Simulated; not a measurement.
# The substitutional impurity Cd_Ra in RaF2 (Fm-3m) at charge +1, part 2 of 3

One charge state (+1) of a substitutional impurity in RaF2 (Fm-3m), run in a cell of 48 host atoms with 1 Ra taken out and 1 Cd put in.

Plane-wave PAW DFT, PBEsol; relaxation and single points of a defect supercell at fixed charge in a uniform background.

So far: The structure; Geometry, PBEsol.

**2. Geometry, PBEsol (continued)**

Level of this step: plane-wave PAW DFT, PBEsol; relaxation of all atoms of a defect supercell at fixed charge in a uniform background.

Step by step:

| step | energy less that of the first step (eV) | largest force component (eV/Å) |
| --- | --- | --- |
| 1 | 0.0000 | 0.6122 |
| 2 | -1.0595 | 0.2842 |
| 3 | -1.3243 | 0.0700 |
| 4 | -1.3329 | 0.0320 |
| 5 | -1.3369 | 0.0054 |

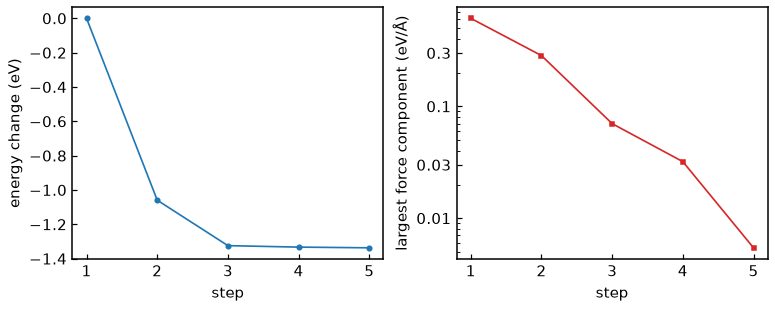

Energy and largest force along the relaxation.

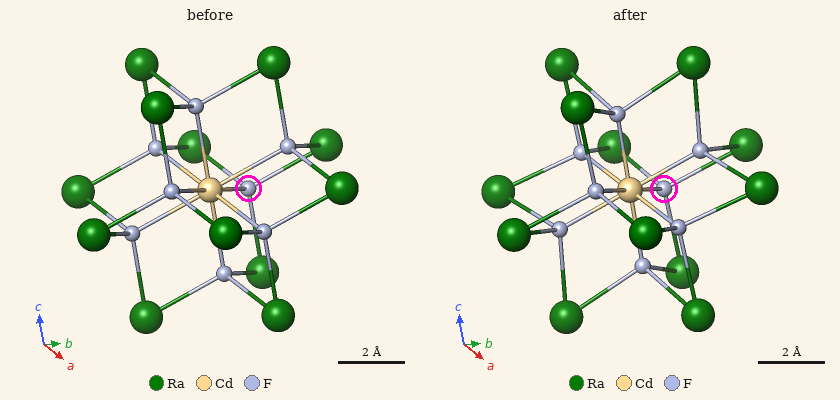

Before and after: the atoms that start within 5 Å of the centre. F45, which moves most, is ringed if it is among them.

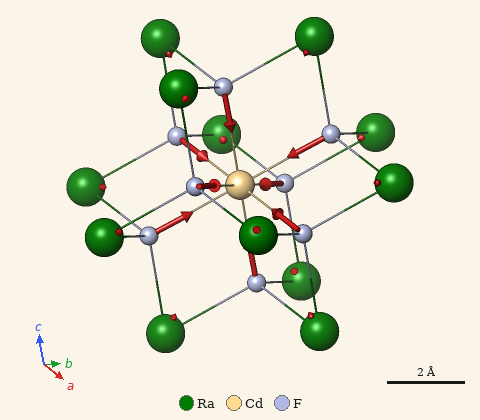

Displacements in the relaxation from the typed sites near the centre, exaggerated, the mean shift taken out; the longest in the cell stands for 0.33 Å.

The atoms that moved most (Å, from the sites as typed, ahead of the random displacement, the mean shift of all atoms taken out):

```
atom      dx      dy      dz  length
 F45  -0.192   0.191  -0.187   0.330
 F31   0.192  -0.190   0.186   0.328
 F28  -0.181   0.182   0.171   0.308
 F36   0.180  -0.181  -0.172   0.308
 F43   0.165   0.161   0.170   0.286
 F17  -0.165  -0.160  -0.170   0.286
 F48  -0.158  -0.162   0.166   0.281
 F32   0.158   0.162  -0.166   0.280
```

The largest force component ends at 0.0054 eV/Å, within the tolerance of 0.02 eV/Å. The energy fell by 1.34 eV, counted from the randomly displaced start.

Neighbours of Cd16 at the end:

```csv
atom,distance (Å)
F45,2.412
F31,2.413
F28,2.433
F36,2.434
F43,2.455
F17,2.456
F48,2.460
F32,2.462
```

**3. Single point on the relaxed structure**

The relaxed structure is kept and the sampling changed to a 2×2×2 shifted mesh. This run also reports how far each state near the gap is spread, and the spin density at the nuclei.

The sampling is now a 2×2×2 shifted mesh.

qp1_M1.point/input.yaml reads:

```yaml
crystal:
  checkpoint: "../qp1_M1.relax_smeared.run"
  host: checkpoint
total_charge: 1
basis:
  ecutwfc: 420
  xc_grid: 2
hamiltonian:
  xc: pbesol
kpoints:
  mp_grid: { grid: [2, 2, 2], shift: [0.5, 0.5, 0.5] }
magnetization:
  spin_polarized: true
  initial_magnetization: 1
  spin_locking: { lock_magnetization: hard }
scf:
  occupations: { method: fermi_dirac, width: 0.01 }
  max_iter: 80
output:
  forces: true
  eigenvalues: true
  charged_corrections:
    epsilon: 2.45
    static_epsilon: 8.44
    defect_position: [0.75, 0.75, 0.5]
  eigenstates: { localisation: true }
  populations: true
  efg: {}
checkpoint:
  read: "../qp1_M1.relax_smeared.run"
  write: "../qp1_M1.point.run"
  compress: false
  write_wavefunctions: false
  write_every: 100000
```

Started as:

```
$ dft run input.yaml --threads 4 --pin off --max-ram 7536MiB --backend cpu --events-out ev --progress --plain --runs-dir out
```

Numbers of over 12 decimals in the logs are rounded to 6 here.

The log of the run:

```text
[...]
crystal.checkpoint: the structure is that of <dir>, a `relax` run, at its step 5: its result, under pbesol at a charge of 1 e; 48 atoms read, 0 with a starting moment; crystal.structure_sha256 for this input is
Cd, Ra: output.efg is read without spin–orbit coupling, which moves field gradients at and beside such atoms by some per cent and up to a factor of two; PAW files take it under magnetization.noncollinear and magnetization.spin_orbit
[...]
Crystal: 48 atoms, lattice volume = 1014.814 Å³
Basis set: ecut = 420 eV, 19861 PW (Γ), exchange–correlation on 180×180×180 points (8 copies of the dense FFT grid, shifted against one another)
Bands: 327, of which v1, the nominal top of the filled ones, is band 272 counted from 1 (271 counted from 0)
Symmetry: 1 space group operations
[...]
k-points: 4 of 8 (time reversal used)
[...]
Stability of the state it starts from, as read at its close in the collinear treatment: not read negative (Ritz values of 1 − χ₀K, real part plus size of imaginary part, from 0.70 to 0.81, by its mixing steps under no symmetry); [...]
Starting moments: Σ|m| = 1 μB on 48 of 48 sites; this step starts from the density that it was given
[...]
iter 1 solved again at ethr=3.09e-7 eV; its pass at ethr=3.10e-3 eV (dr2=1.68e-3 eV) is discarded
[...]
SCF iter  17: F=-261670.091368 eV  HF=-261670.091368 eV  |F-HF|=2.04e-10  |Δ(HF+E_count)|=  2.04e-10  Δρ=2.53e-7 (↑2.53e-7 ↓2.48e-7)  dr2=4.76e-10  dr2_m=4.34e-10  M=1.000 μB ∫|m|=1.073 μB  ethr=1.86e-12  ⟨swp⟩=2.0  Hψ=4415  notcnv=0
SCF 1 converged in 17 iterations: F = -261670.091368 eV  dr2 = 4.76e-10
[...]
SCF converged after 17 iterations
[...]
Magnetization: 1.0000 μB (272.0000 up, 271.0000 down)
Absolute magnetization: 1.0729 μB (∫|ρ↑−ρ↓|, with the PAW one-centre terms)
[...]
Per-site moments (μB) at R_I (Å): [(0.00399185, 1.127171), (0.0037403, 1.125987), (0.00358073, 1.125880), [... 45 left out ...]
Free energy (F): -261670.091368 eV
[...]
Internal energy: -261670.074810 eV  (E = F + TS)
E sigma→0 (E₀):  -261670.083089 eV
Entropy (-TS):   -0.016557 eV (-0.345 meV/atom)
Fermi energy:    4.653190 (↑ 7.405668, ↓ 4.653190) eV
[...]
--- Forces (eV/Å), atoms counted from 1 ---
  atom   1  Ra     0.00249225     0.00318807    -0.00025454
  atom   2  Ra     0.00103479     0.00018023     0.00141800
  [... 12 atoms left out ...]
  atom  15  Ra     0.00176187     0.00263014    -0.00150727
  atom  16  Cd    -0.00105721     0.00084495     0.00088052
  atom  17  F      0.00323294     0.00143692     0.00452751
  [... 10 atoms left out ...]
  atom  28  F      0.00641968    -0.00660303    -0.00336627
  [... 2 atoms left out ...]
  atom  31  F     -0.00797471     0.00629092    -0.00567923
  atom  32  F     -0.00208683    -0.00285126     0.00391126
  [... 3 atoms left out ...]
  atom  36  F     -0.00466056     0.00485084     0.00274766
  [... 6 atoms left out ...]
  atom  43  F     -0.00374020    -0.00214118    -0.00378463
  [... 1 atom left out ...]
  atom  45  F      0.00796668    -0.00750908     0.00739001
  [... 2 atoms left out ...]
  atom  48  F      0.00218797     0.00285903    -0.00365145
  max |Σ_I F_I| component: 7.96e-6 eV/Å
--- PAW observables at the nuclei: V_zz in 10²¹ V/m², potentials from the cell's mean, atoms counted from 1 ---
  [... 28 lines on atoms farther from the defect left out ...]
  atom  15  Ra V_zz =    -7.835436   η = 0.2355   by run symmetry: allowed
            electrostatic potential = -19838.425257 V   contact ρ = 34012370.234138 e/Å³   contact ρ_s (e/Å³): all electrons -0.155413, valence -0.172816
  atom  16  Cd V_zz =    -0.741960   η = 0.7247   by run symmetry: allowed
[...]
atom  17  F  V_zz =    +5.590495   η = 0.0358   by run symmetry: allowed
[...]
atom  28  F  V_zz =    +6.173690   η = 0.0297   by run symmetry: allowed
[...]
atom  31  F  V_zz =    +6.694058   η = 0.0142   by run symmetry: allowed
[...]
atom  32  F  V_zz =    +5.436373   η = 0.0318   by run symmetry: allowed
[...]
atom  36  F  V_zz =    +6.163889   η = 0.0317   by run symmetry: allowed
[...]
atom  43  F  V_zz =    +5.595410   η = 0.0366   by run symmetry: allowed
[...]
atom  45  F  V_zz =    +6.695545   η = 0.0152   by run symmetry: allowed
[...]
atom  48  F  V_zz =    +5.447433   η = 0.0337   by run symmetry: allowed
[...]
--- Charged-cell corrections in eV (Makov–Payne, q = +1.000 e, ε = 2.450 of the electrons, 8.440 with the ions) ---
[...]
E_corr1          = +0.844683  (monopole, q²α_M/2εL)
  F Makov-Payne    = n/a  (the rows are of the electrons' constant alone; dft place-levels tells what screens the charge)
[...]
--- Band table (eV; the first three rows and the last of 8) ---
[...]
[... further k-points left out ...]
--- Löwdin populations: 48 sites ---
  site symbol       q [e]    m [muB]
     0     Ra     18.2065     0.0036
     1     Ra     18.2066     0.0034
  [... 12 atoms left out ...]
    14     Ra     18.2066     0.0034
    15     Cd     18.4436     0.0120
    16      F      7.6971     0.0894
  [... 10 atoms left out ...]
    27      F      7.6949     0.0906
  [... 2 atoms left out ...]
    30      F      7.6925     0.0922
    31      F      7.6978     0.0889
  [... 3 atoms left out ...]
    35      F      7.6946     0.0910
  [... 6 atoms left out ...]
    42      F      7.6973     0.0891
  [... 1 atom left out ...]
    44      F      7.6925     0.0920
  [... 2 atoms left out ...]
    47      F      7.6977     0.0888
  spilling = 0.006071 (of n_electrons = 543.000000)
```

The job ended after 4.4 min (4 threads of Arm Neoverse V2, shared host; peak memory 5.3 GiB; 17 min of CPU time).

Under PBEsol at a 2×2×2 shifted mesh the largest force component on this structure is 0.01 eV/Å.

States next to the filling edge at the first k-point, on the run's own zero (eigenstates.tsv). The participation number counts the atoms that a state is spread over, of 48; bands count from 0.

```
spin  band  energy (eV)  occupation  participation  largest share on  share
down   266        4.537        1.00           29.1               F46   0.04
down   267        4.570        1.00           15.6               F48   0.09
down   268        4.570        1.00           15.6               F48   0.09
down   269        4.629        0.92           12.7               F32   0.15
down   270        4.631        0.90           14.5               F36   0.12
down   271        4.634        0.87           12.8               F31   0.16
down   272       10.363        0.00            5.5              Cd16   0.39
down   273       11.802        0.00           32.1               F46   0.05
down   274       11.813        0.00           36.8               F21   0.05
down   275       11.821        0.00           34.1               F29   0.05
down   276       12.088        0.00           44.9               Ra9   0.03
  up   266        4.502        1.00           24.4               F24   0.06
  up   267        4.505        1.00           19.5               F30   0.08
  up   268        4.518        1.00           28.3               F31   0.08
  up   269        4.521        1.00           28.1               F28   0.07
  up   270        4.524        1.00           24.6               F32   0.09
  up   271        4.527        1.00           29.1               F46   0.04
  up   272       10.320        0.00            5.4              Cd16   0.40
  up   273       11.796        0.00           32.1               F46   0.05
  up   274       11.807        0.00           36.7               F21   0.05
  up   275       11.815        0.00           34.1               F29   0.05
  up   276       12.073        0.00           44.9               Ra9   0.03
```

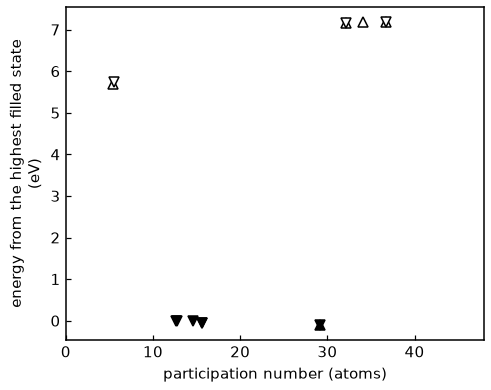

States next to the filling edge at the first k-point: energy against spread. Filled marks are occupied, open marks empty; triangles up and down are the spins.

Valence electrons by atom (Löwdin), nearest atoms first, with the excess over far atoms of the same element, which can also hold differences between inequivalent host sites (the log counts sites from 0):

```
atom  distance from the centre (Å)  electrons  excess
Cd16                          0.02     18.444       -
 F31                          2.40      7.693  -0.082
 F45                          2.42      7.693  -0.082
 F36                          2.43      7.695  -0.080
 F28                          2.44      7.695  -0.079
 F17                          2.44      7.697  -0.077
 F48                          2.45      7.698  -0.077
 F43                          2.47      7.697  -0.077
```

The largest moments in the atoms' spheres: F31 0.09, F45 0.09, F36 0.09, F28 0.09, F17 0.09, F43 0.09 μB.

Contact couplings A = (2/3) μ0 ge μB gN μN ρs / (2S h), for each element's most abundant magnetic isotope:

| atom | isotope | distance from the centre (Å) | contact spin density (e/Å³) | A (MHz) |
| --- | --- | --- | --- | --- |
| Cd16 | 111Cd | 0.02 | -1.06 | 150.1 |
| F31 | 19F | 2.40 | 0.0226 | 14.1 |
| F45 | 19F | 2.42 | 0.0225 | 14.1 |
| F36 | 19F | 2.43 | 0.0205 | 12.8 |
| F28 | 19F | 2.44 | 0.0204 | 12.7 |
| F17 | 19F | 2.44 | 0.0184 | 11.5 |
| F43 | 19F | 2.47 | 0.0184 | 11.5 |
| F32 | 19F | 2.47 | 0.0180 | 11.2 |
| F48 | 19F | 2.45 | 0.0179 | 11.2 |
| F47 | 19F | 5.26 | 0.00219 | 1.4 |

**4. A variation**

The first relaxation is repeated from another random start, with a change in its input.

qp1_M1.try0/input.yaml reads:

```yaml
crystal:
  lattice:
    - [-6.33056001, 6.33056001, 6.33056001]
    - [6.33056001, -6.33056001, 6.33056001]
    - [6.33056001, 6.33056001, -6.33056001]
  atoms:
    - { symbol: Ra, position: [0.0, 0.0, 0.0] }
    - { symbol: Ra, position: [0.0, 0.25, 0.75] }
[... 7 atom lines left out ...]
    - { symbol: Ra, position: [0.5, 0.25, 0.25] }
    - { symbol: Ra, position: [0.5, 0.5, 0.0] }
[... 1 atom line left out ...]
    - { symbol: Ra, position: [0.75, 0.0, 0.25] }
[... 2 atom lines left out ...]
    - { symbol: Ra, position: [0.75, 0.75, 0.5] }
    - { symbol: F, position: [0.0, 0.0, 0.75] }
[... 10 atom lines left out ...]
    - { symbol: F, position: [0.5, 0.75, 0.5] }
[... 2 atom lines left out ...]
    - { symbol: F, position: [0.75, 0.5, 0.5] }
    - { symbol: F, position: [0.75, 0.75, 0.25] }
[... 3 atom lines left out ...]
    - { symbol: F, position: [0.0, 0.75, 0.5] }
[... 6 atom lines left out ...]
    - { symbol: F, position: [0.5, 0.5, 0.25] }
[... 1 atom line left out ...]
    - { symbol: F, position: [0.75, 0.0, 0.5] }
[... 2 atom lines left out ...]
    - { symbol: F, position: [0.75, 0.75, 0.75] }
  supercell: [1, 1, 1]
  defects: [{ substitution: { at: 15, symbol: Cd } }]
total_charge: 1
basis:
  ecutwfc: 420
  xc_grid: 2
hamiltonian:
  xc: pbesol
kpoints:
  mp_grid: { grid: [1, 1, 1], shift: [0.25, 0.25, 0.25] }
magnetization:
  spin_polarized: true
  initial_magnetization: 1
  spin_locking: { lock_magnetization: hard }
scf:
  occupations: { method: fermi_dirac, width: 0.01 }
  max_iter: 80
output:
  forces: true
  charged_corrections:
    epsilon: 2.45
    static_epsilon: 8.44
    defect_position: [0.75, 0.75, 0.5]
relax:
  f_tol: 0.02
  max_steps: 40
  random_displacement: { seed: 7229, amplitude: 0.3 }
```

The log of the run:

```text
[...]
Crystal: 48 atoms, lattice volume = 1014.814 Å³
Basis set: ecut = 420 eV, 19861 PW (Γ), exchange–correlation on 180×180×180 points (8 copies of the dense FFT grid, shifted against one another)
Bands: 327, of which v1, the nominal top of the filled ones, is band 272 counted from 1 (271 counted from 0)
Symmetry: 1 space group operations
k-points: 1
[...]
Starting moments: Σ|m| = 1 μB on 48 of 48 sites
[...]
SCF iter   1: F=—  HF=-261806.396037 eV  |F-HF|=—  |Δ(HF+E_count)|=         —  Δρ=1.26e-1 (↑1.23e-1 ↓1.26e-1)  dr2=7.06e2  dr2_m=1.89e-1  M=1.000 μB ∫|m|=1.073 μB  β_m=0.30  ethr=3.10e-3  ⟨swp⟩=10.0  Hψ=3403  notcnv=0  defer=84
[...]
SCF iter  31: F=-261660.014473 eV  HF=-261660.014473 eV  |F-HF|=8.43e-8  |Δ(HF+E_count)|=   4.10e-7  Δρ=3.72e-6 (↑1.84e-6 ↓3.72e-6)  dr2=1.70e-7  dr2_m=3.99e-8  M=1.000 μB ∫|m|=1.077 μB  ethr=3.71e-10  ⟨swp⟩=2.0  Hψ=1203  notcnv=0
SCF 1 converged in 31 iterations: F = -261660.014473 eV  dr2 = 1.70e-7
[...]
relax step   1: F+E_penalty+E_count = -261660.01447314 eV  Δ(F+E_penalty+E_count) = +0.000e0 eV  max|allowed force component| = 2.847e0 eV/Å  Δτ_max = 0.0000 Å  (31 SCF iters, dr2 threshold 1.00e-5 eV, accepted)
[...]
relax step   2: F+E_penalty+E_count = -261666.07919692 eV  Δ(F+E_penalty+E_count) = -6.065e0 eV  max|allowed force component| = 1.044e0 eV/Å  Δτ_max = 0.1935 Å  (21 SCF iters, dr2 threshold 1.00e-4 eV, accepted)
[...]
relax step   5: F+E_penalty+E_count = -261670.06646352 eV  Δ(F+E_penalty+E_count) = -1.728e-1 eV  max|allowed force component| = 9.534e-2 eV/Å  Δτ_max = 0.2000 Å  (20 SCF iters, dr2 threshold 1.49e-5 eV, accepted)
[...]
relax step   8: F+E_penalty+E_count = -261670.08793336 eV  Δ(F+E_penalty+E_count) = -2.226e-4 eV  max|allowed force component| = 4.769e-3 eV/Å  Δτ_max = 0.0208 Å  (19 SCF iters, accepted)
NSCF: frozen V_eff on 1 k-points
[...]
SCF converged after 19 iterations
[...]
Magnetization: 1.0000 μB (272.0000 up, 271.0000 down)
Absolute magnetization: 1.0813 μB (∫|ρ↑−ρ↓|, with the PAW one-centre terms)
[...]
Per-site moments (μB) at R_I (Å): [(0.00258555, 1.119335), (0.00718729, 1.102388), (0.00253292, 1.119318), [... 45 left out ...]
Free energy (F): -261670.087933 eV
[...]
Internal energy: -261670.077063 eV  (E = F + TS)
E sigma→0 (E₀):  -261670.082498 eV
Entropy (-TS):   -0.010870 eV (-0.226 meV/atom)
Fermi energy:    4.610175 (↑ 7.423138, ↓ 4.610166) eV
[...]
--- Forces (eV/Å), atoms counted from 1 ---
  atom   1  Ra    -0.00141889    -0.00131845     0.00357645
  atom   2  Ra     0.00066215     0.00158497     0.00073140
  [... 10 atoms left out ...]
  atom  13  Ra    -0.00070409     0.00361579    -0.00190613
  [... 2 atoms left out ...]
  atom  16  Cd    -0.00131384    -0.00016411     0.00023738
  atom  17  F      0.00284228     0.00207106     0.00062118
  [... 10 atoms left out ...]
  atom  28  F      0.00288977    -0.00068577    -0.00089357
  [... 2 atoms left out ...]
  atom  31  F     -0.00206459     0.00358142    -0.00396604
  atom  32  F      0.00326606    -0.00251196     0.00390111
  [... 3 atoms left out ...]
  atom  36  F     -0.00476912    -0.00050619     0.00071117
  [... 6 atoms left out ...]
  atom  43  F     -0.00336985    -0.00206902     0.00076501
  [... 1 atom left out ...]
  atom  45  F      0.00137220    -0.00371096     0.00309053
  [... 2 atoms left out ...]
  atom  48  F      0.00322732     0.00364733    -0.00341519
  max |Σ_I F_I| component: 3.26e-5 eV/Å
--- Charged-cell corrections in eV (Makov–Payne, q = +1.000 e, ε = 8.440) ---
[...]
E_corr1          = +0.245198  (monopole, q²α_M/2εL)
[...]
--- Band table (eV) ---
[...]
--- Relaxed structure (8 steps of the walk, 8 accepted, 0 SCFs on fresh bases) ---
  F+E_penalty+E_count = -261670.08793336 eV   max|allowed force component| = 4.769e-3 eV/Å
  atoms:
    - { symbol: Ra, position: [-0.000921, -0.004506, -0.004537] }
    - { symbol: Ra, position: [-0.001720, 0.243819, 0.745386] }
    [... 10 atoms left out ...]
    - { symbol: Ra, position: [0.751886, -0.000489, 0.248089] }
    [... 2 atoms left out ...]
    - { symbol: Cd, position: [0.751915, 0.728839, 0.519129] }
    - { symbol: F, position: [-0.046450, -0.043065, 0.709008] }
    [... 10 atoms left out ...]
    - { symbol: F, position: [0.550191, 0.755204, 0.507327] }
    [... 2 atoms left out ...]
    - { symbol: F, position: [0.751986, 0.511764, 0.506641] }
    - { symbol: F, position: [0.751892, 0.752663, 0.234625] }
    [... 3 atoms left out ...]
    - { symbol: F, position: [-0.046529, 0.740574, 0.492480] }
    [... 6 atoms left out ...]
    - { symbol: F, position: [0.550499, 0.538953, 0.290964] }
    [... 1 atom left out ...]
    - { symbol: F, position: [0.751909, 0.011409, 0.494503] }
    [... 2 atoms left out ...]
    - { symbol: F, position: [0.751919, 0.741051, 0.735971] }
```

It took 7.9 min on 4 threads; peak memory 4.3 GiB.

The change under test: another random start. Keys that steer the run, such as step limits, occupations and the start, can differ too, as the input shows.

Step by step:

```
step  energy less that of the first step (eV)  largest force component (eV/Å)
   1                                   0.0000                          2.8472
   2                                  -6.0647                          1.0444
   3                                  -8.9394                          0.5081
   4                                  -9.8792                          0.2509
   5                                 -10.0520                          0.0953
   6                                 -10.0720                          0.0235
   7                                 -10.0732                          0.0099
   8                                 -10.0735                          0.0048
```

The atoms that moved most (Å, from the sites as typed, ahead of the random displacement, the mean shift of all atoms taken out):

| atom | dx | dy | dz | length |
| --- | --- | --- | --- | --- |
| F43 | 0.214 | 0.316 | 0.299 | 0.485 |
| F36 | 0.215 | -0.299 | -0.314 | 0.484 |
| F17 | -0.211 | -0.298 | -0.315 | 0.482 |
| F28 | -0.211 | 0.314 | 0.297 | 0.481 |
| Cd16 | 0.002 | 0.250 | -0.251 | 0.354 |
| F32 | -0.065 | -0.119 | 0.118 | 0.180 |
| F45 | 0.053 | -0.112 | 0.111 | 0.166 |
| F31 | 0.131 | -0.037 | 0.037 | 0.141 |

With the change (another random start) the relaxation ends 0.006 eV below the first, level with it.

[end of part 2 of 3]

[Logs are printed without paths, hosts, clocks, repeated set-up lines and the standing remarks that a program may print on its own settings, such as how far it seeks lower states.]

[Hosts, paths, dates, database ids (printed as entryN), source tags and the programs' standing remarks are cut or masked in the printed files.]

[A defect's name tells the site on which it was built; relaxed atoms can leave that site.]

[For some hosts the program warned that the k-mesh of the response run may be too coarse for force constants and the static dielectric constant; such warnings are not shown here.]
